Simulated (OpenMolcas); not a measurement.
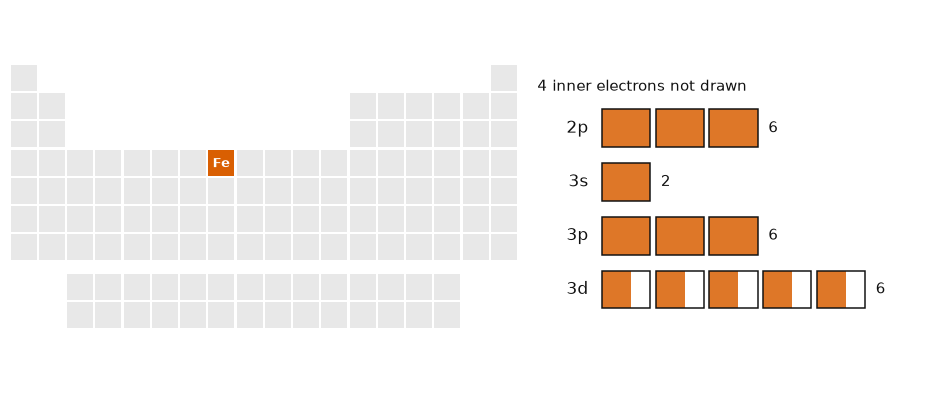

Fig. 1: Left, the place of iron in the periodic table; right, the outer shells of the leading configuration of the lowest level: a box for each of the 2l + 1 orbitals, shaded by the share of the shell that is filled, with the electron count at the right.

## Multiconfigurational calculation for Fe²⁺ (part 1 of 2)

System: Fe²⁺, among 5 point charges of −2 e at 1.96 Å, trigonal bipyramid (D3h), whose field is part of the energies.
Method: state-averaged CASSCF, active space 6 electrons in the shell 3d, basis ANO-RCC-VDZP, DKH2 scalar Hamiltonian, spin-orbit coupling by RASSI with atomic mean-field integrals (OpenMolcas).

### The input
```
&GATEWAY
Coord
1

Fe 0.0 0.0 0.0
Basis=ANO-RCC-VDZP
Group=NoSym
NoMove
AngMom=0.0 0.0 0.0
AMFI
XField
5 Angstrom 0
1.960000 0.000000 0.000000 -2.000000
-0.980000 1.697410 0.000000 -2.000000
-0.980000 -1.697410 0.000000 -2.000000
0.000000 0.000000 1.960000 -2.000000
0.000000 0.000000 -1.960000 -2.000000
&SEWARD
&RASSCF
FileOrb=start.orb
Symmetry=1
Spin=5
nActEl=6 0 0
Inactive=9
Ras2=5
CIRoot=5 5 1
SDav=5
CIMx=300
Iter=120 100
PrWF=0.3
OrbListing=Nothing
MaxOrb=0
SupSym
1
10 10 11 12 13 14 23 24 25 26 27
>>> COPY $Project.JobIph JOB001
&RASSCF
FileOrb=start.orb
Symmetry=1
Spin=3
nActEl=6 0 0
Inactive=9
Ras2=5
CIRoot=45 45 1
SDav=45
CIMx=300
Iter=120 100
PrWF=0.3
OrbListing=Nothing
MaxOrb=0
SupSym
1
10 10 11 12 13 14 23 24 25 26 27
>>> COPY $Project.JobIph JOB002
&RASSCF
FileOrb=start.orb
Symmetry=1
Spin=1
nActEl=6 0 0
Inactive=9
Ras2=5
CIRoot=50 50 1
SDav=50
CIMx=300
Iter=120 100
PrWF=0.3
OrbListing=Nothing
MaxOrb=0
SupSym
1
10 10 11 12 13 14 23 24 25 26 27
>>> COPY $Project.JobIph JOB003
&RASSI
NrOfJobIphs=3 5 45 50
1 2 3 4 5
1 2 3 4 5 6 7 8 9 10 11 12 13 14 15 16 17 18 19 20 21 22 23 24 25 26 27
28 29 30 31 32 33 34 35 36 37 38 39 40 41 42 43 44 45
1 2 3 4 5 6 7 8 9 10 11 12 13 14 15 16 17 18 19 20 21 22 23 24 25 26 27
28 29 30 31 32 33 34 35 36 37 38 39 40 41 42 43 44 45 46 47 48 49 50
IphNames
JOB001
JOB002
JOB003
EJob
SpinOrbit
DIPRint=1.0
SOCoupling=1000.0
Subsets=2
Property=9
'ANGMOM' 1 'ANGMOM' 2 'ANGMOM' 3 'MLTPL  1' 1 'MLTPL  1' 2 'MLTPL  1' 3
'AMFI' 1 'AMFI' 2 'AMFI' 3
SOProperty=3
'ANGMOM' 1 'ANGMOM' 2 'ANGMOM' 3
```

The file start.orb holds starting orbitals from an earlier step. A driver script formed the levels outside the program, from RASSI's spin-orbit matrix and the active-space energies, averaged over the components of each term or state.

Command:
```bash
OMP_NUM_THREADS=1 MOLCAS_MEM=1689 MOLCAS_PROJECT=a pymolcas a.inp > a.log  # once for each step of the input, in one work folder
```

### Output (extracts)
```
--- SEWARD ---
Basis set label: FE.ANO-RCC...5S4P2D1F.

      Electronic valence basis set:
      ------------------
      Associated Effective Charge  26.000000 au
      Associated Actual Charge     26.000000 au
      Nuclear Model: Point charge

      Shell  nPrim  nBasis  Cartesian Spherical Contaminant
         s      21       5        X
         p      15       4        X
         d      10       2                 X
         f       6       1                 X
                  Relativistic Douglas-Kroll-Hess integrals:
                    - DKH order of Hamiltonian: 2
                    - DKH order of Properties : 0
                  Atomic mean-field integrals
--- RASSCF ---
Wave function specifications:
      -----------------------------

      Number of closed shell electrons          18
      Number of electrons in active shells       6
      Max number of holes in RAS1 space          0
      Max nr of electrons in RAS3 space          0
      Number of inactive orbitals                9
      Number of active orbitals                  5
      Number of secondary orbitals              20
      Spin quantum number                      2.0
      State symmetry                             1
Orbital specifications:
      -----------------------

      Symmetry species                           1
                                                 a
      Frozen orbitals                            0
      Inactive orbitals                          9
      Active orbitals                            5
      RAS1 orbitals                              0
      RAS2 orbitals                              5
      RAS3 orbitals                              0
      Secondary orbitals                        20
      Deleted orbitals                           0
      Number of basis functions                 34
      Number of CSFs                             5
      Number of root(s) required                 5
      Iter CI   SX   CI       RASSCF       Energy    max ROT     max BLB   max BLB  Level Ln srch  Step   QN
          iter iter root      energy       change     param      element    value   shift minimum  type update
 Nr of preliminary CI iterations:   1
      Total energies have been shifted. Add                -1000.00 au
        1   1    6    0  -275.88505123    0.00E+00  -1.11E-01*  12  25 1  1.98E-01*  0.00   0.00    SX    NO
        2   1    6    0  -275.90148713   -1.64E-02*  7.46E-02    8  21 1  1.75E-01*  0.00   0.00    SX    NO
        3   1    6    0  -275.90350694   -2.02E-03*  6.55E-02    9  22 1 -1.48E-01*  0.00   0.00    SX    NO
        4   1    6    0  -275.90877287   -5.27E-03* -6.08E-02    8  21 1  1.36E-01*  0.00   0.00    SX    NO
        5   1    6    0  -275.90972686   -9.54E-04*  2.63E-02    8  21 1 -1.26E-01*  0.00   0.51    LS   YES
        6   1    5    0  -275.92490256   -1.52E-02* -4.05E-03    9  22 1 -1.14E-02*  0.00   1.13    QN   YES
        7   1    5    0  -275.92511001   -2.07E-04*  2.22E-04    8  21 1  1.16E-03*  0.00   0.94    QN   YES
        8   1    4    0  -275.92511094   -9.29E-07* -1.01E-05    8  21 1  6.55E-05   0.00   1.01    QN   YES
        9   1    3    0  -275.92511094   -3.03E-09   2.26E-06    8  21 1  7.86E-06   0.00   1.17    QN   YES
      Convergence after  9 iterations
       10   1    3    0  -275.92511094   -7.32E-11   2.26E-06    9  22 1 -6.98E-08   0.00   1.17    QN   YES
      Natural orbitals and occupation numbers for root  1
      sym 1:   1.000000   2.000000   1.000000   1.000000   1.000000
      Natural orbitals and occupation numbers for root  2
      sym 1:   1.000000   2.000000   1.000000   1.000000   1.000000
      Natural orbitals and occupation numbers for root  3
      sym 1:   2.000000   1.000000   1.000000   1.000000   1.000000
::    RASSCF root number  1 Total energy:  -1275.93225887
::    RASSCF root number  2 Total energy:  -1275.93225887
::    RASSCF root number  3 Total energy:  -1275.93101811
::    RASSCF root number  4 Total energy:  -1275.93101810
::    RASSCF root number  5 Total energy:  -1275.89900074
--- RASSCF ---
Wave function specifications:
      -----------------------------

      Number of closed shell electrons          18
      Number of electrons in active shells       6
      Max number of holes in RAS1 space          0
      Max nr of electrons in RAS3 space          0
      Number of inactive orbitals                9
      Number of active orbitals                  5
      Number of secondary orbitals              20
      Spin quantum number                      1.0
      State symmetry                             1
Orbital specifications:
      -----------------------

      Symmetry species                           1
                                                 a
      Frozen orbitals                            0
      Inactive orbitals                          9
      Active orbitals                            5
      RAS1 orbitals                              0
      RAS2 orbitals                              5
      RAS3 orbitals                              0
      Secondary orbitals                        20
      Deleted orbitals                           0
      Number of basis functions                 34
      Number of CSFs                            45
      Number of root(s) required                45
      Iter CI   SX   CI       RASSCF       Energy    max ROT     max BLB   max BLB  Level Ln srch  Step   QN
          iter iter root      energy       change     param      element    value   shift minimum  type update
 Nr of preliminary CI iterations:   1
      Total energies have been shifted. Add                -1000.00 au
        1   1    4    0  -275.77070527    0.00E+00  -1.03E-02   12  25 1 -1.46E-02*  0.00   0.00    SX    NO
        2   1    5    0  -275.77105183   -3.47E-04* -7.81E-03    7  21 1 -2.60E-02*  0.00   0.00    SX    NO
        3   1    5    0  -275.77109820   -4.64E-05* -7.91E-03    8  20 1  2.11E-02*  0.00   0.00    SX    NO
        4   1    5    0  -275.77112114   -2.29E-05*  7.59E-03    8  20 1 -2.11E-02*  0.00   0.00    SX    NO
        5   1    5    0  -275.77115416   -3.30E-05* -3.65E-03    8  20 1  2.03E-02*  0.00   0.51    LS   YES
        6   1    4    0  -275.77154631   -3.92E-04*  7.46E-05    9  22 1  4.30E-04*  0.00   1.02    QN   YES
        7   1    3    0  -275.77154647   -1.66E-07* -8.02E-07    9  22 1  3.26E-06   0.00   1.01    QN   YES
        8   1    2    0  -275.77154647   -9.55E-12   6.35E-08    6  15 1  2.33E-07   0.00   1.08    QN   YES
      Convergence after  8 iterations
        9   1    2    0  -275.77154647   -2.05E-12   6.35E-08    8  17 1  2.40E-08   0.00   1.08    QN   YES
      Natural orbitals and occupation numbers for root  1
      sym 1:   1.863102   1.863102   0.111464   1.081166   1.081166
      Natural orbitals and occupation numbers for root  2
      sym 1:   1.636092   1.278544   0.558488   1.270632   1.256244
      Natural orbitals and occupation numbers for root  3
      sym 1:   1.278545   1.636091   0.558489   1.256245   1.270631
::    RASSCF root number  1 Total energy:  -1275.84846613
::    RASSCF root number  2 Total energy:  -1275.83854803
::    RASSCF root number  3 Total energy:  -1275.83854803
::    RASSCF root number  4 Total energy:  -1275.83765474
::    RASSCF root number  5 Total energy:  -1275.83765474
::    RASSCF root number  6 Total energy:  -1275.83150745
::    RASSCF root number  7 Total energy:  -1275.83150745
::    RASSCF root number  8 Total energy:  -1275.82827569
::    RASSCF root number  9 Total energy:  -1275.82827568
::    RASSCF root number 10 Total energy:  -1275.82201052
::    RASSCF root number 11 Total energy:  -1275.82201052
::    RASSCF root number 12 Total energy:  -1275.82129248
::    RASSCF root number 13 Total energy:  -1275.81964894
::    RASSCF root number 14 Total energy:  -1275.81964894
::    RASSCF root number 15 Total energy:  -1275.81056320
::    RASSCF root number 16 Total energy:  -1275.81056320
::    RASSCF root number 17 Total energy:  -1275.80705899
::    RASSCF root number 18 Total energy:  -1275.80705899
::    RASSCF root number 19 Total energy:  -1275.80599156
::    RASSCF root number 20 Total energy:  -1275.80599156
::    RASSCF root number 21 Total energy:  -1275.80376733
::    RASSCF root number 22 Total energy:  -1275.80376733
::    RASSCF root number 23 Total energy:  -1275.79947669
::    RASSCF root number 24 Total energy:  -1275.79537836
::    RASSCF root number 25 Total energy:  -1275.79537836
::    RASSCF root number 26 Total energy:  -1275.79479053
::    RASSCF root number 27 Total energy:  -1275.78728886
::    RASSCF root number 28 Total energy:  -1275.78728886
::    RASSCF root number 29 Total energy:  -1275.78486753
::    RASSCF root number 30 Total energy:  -1275.78486753
--- RASSCF ---
Wave function specifications:
      -----------------------------

      Number of closed shell electrons          18
      Number of electrons in active shells       6
      Max number of holes in RAS1 space          0
      Max nr of electrons in RAS3 space          0
      Number of inactive orbitals                9
      Number of active orbitals                  5
      Number of secondary orbitals              20
      Spin quantum number                      0.0
      State symmetry                             1
Orbital specifications:
      -----------------------

      Symmetry species                           1
                                                 a
      Frozen orbitals                            0
      Inactive orbitals                          9
      Active orbitals                            5
      RAS1 orbitals                              0
      RAS2 orbitals                              5
      RAS3 orbitals                              0
      Secondary orbitals                        20
      Deleted orbitals                           0
      Number of basis functions                 34
      Number of CSFs                            50
      Number of root(s) required                50
      Iter CI   SX   CI       RASSCF       Energy    max ROT     max BLB   max BLB  Level Ln srch  Step   QN
          iter iter root      energy       change     param      element    value   shift minimum  type update
 Nr of preliminary CI iterations:   1
      Total energies have been shifted. Add                -1000.00 au
        1   1    4    0  -275.69518264    0.00E+00   5.81E-03   11  24 1 -8.30E-03*  0.00   0.00    SX    NO
        2   1    5    0  -275.69526764   -8.50E-05* -4.46E-03    7  21 1 -1.29E-02*  0.00   0.00    SX    NO
        3   1    5    0  -275.69527718   -9.54E-06* -4.53E-03    8  20 1  1.06E-02*  0.00   0.00    SX    NO
        4   1    5    0  -275.69528276   -5.58E-06* -4.37E-03    8  20 1 -1.06E-02*  0.00   0.00    SX    NO
        5   1    5    0  -275.69528942   -6.66E-06*  2.13E-03    8  20 1  1.02E-02*  0.00   0.51    LS   YES
        6   1    4    0  -275.69539013   -1.01E-04*  2.36E-05    9  22 1  9.77E-05   0.00   1.01    QN   YES
        7   1    3    0  -275.69539014   -1.13E-08*  3.63E-07    7  18 1  1.77E-06   0.00   1.01    QN   YES
        8   1    2    0  -275.69539014   -6.37E-12   5.98E-08    7  21 1 -4.00E-07   0.00   1.09    QN   YES
      Convergence after  8 iterations
        9   1    2    0  -275.69539014    4.55E-13   5.98E-08    5  22 1 -7.26E-09   0.00   1.09    QN   YES
      Natural orbitals and occupation numbers for root  1
      sym 1:   1.954570   1.954570   1.002637   1.002638   0.085586
      Natural orbitals and occupation numbers for root  2
      sym 1:   1.954570   1.954570   1.002637   1.002638   0.085586
      Natural orbitals and occupation numbers for root  3
      sym 1:   1.752465   1.752465   1.160967   1.160964   0.173139
::    RASSCF root number  1 Total energy:  -1275.80101970
::    RASSCF root number  2 Total energy:  -1275.80101970
::    RASSCF root number  3 Total energy:  -1275.79411881
::    RASSCF root number  4 Total energy:  -1275.78887826
::    RASSCF root number  5 Total energy:  -1275.78887826
::    RASSCF root number  6 Total energy:  -1275.78646724
::    RASSCF root number  7 Total energy:  -1275.78646724
::    RASSCF root number  8 Total energy:  -1275.78101423
::    RASSCF root number  9 Total energy:  -1275.78101423
::    RASSCF root number 10 Total energy:  -1275.77963746
::    RASSCF root number 11 Total energy:  -1275.77963745
::    RASSCF root number 12 Total energy:  -1275.76919521
::    RASSCF root number 13 Total energy:  -1275.76919521
::    RASSCF root number 14 Total energy:  -1275.76315058
::    RASSCF root number 15 Total energy:  -1275.76112291
::    RASSCF root number 16 Total energy:  -1275.76112291
::    RASSCF root number 17 Total energy:  -1275.76071032
::    RASSCF root number 18 Total energy:  -1275.76071032
::    RASSCF root number 19 Total energy:  -1275.75247128
::    RASSCF root number 20 Total energy:  -1275.75247128
::    RASSCF root number 21 Total energy:  -1275.75244901
::    RASSCF root number 22 Total energy:  -1275.75244901
::    RASSCF root number 23 Total energy:  -1275.74080599
::    RASSCF root number 24 Total energy:  -1275.74080599
::    RASSCF root number 25 Total energy:  -1275.73530272
::    RASSCF root number 26 Total energy:  -1275.72383978
::    RASSCF root number 27 Total energy:  -1275.72383978
::    RASSCF root number 28 Total energy:  -1275.71382978
::    RASSCF root number 29 Total energy:  -1275.70243528
::    RASSCF root number 30 Total energy:  -1275.69738474
```

(Continued in part 2.) Outcome of the run: converged.

Time and hardware: the OpenMolcas run behind this took 30 s of wall time on one thread (processor not recorded).
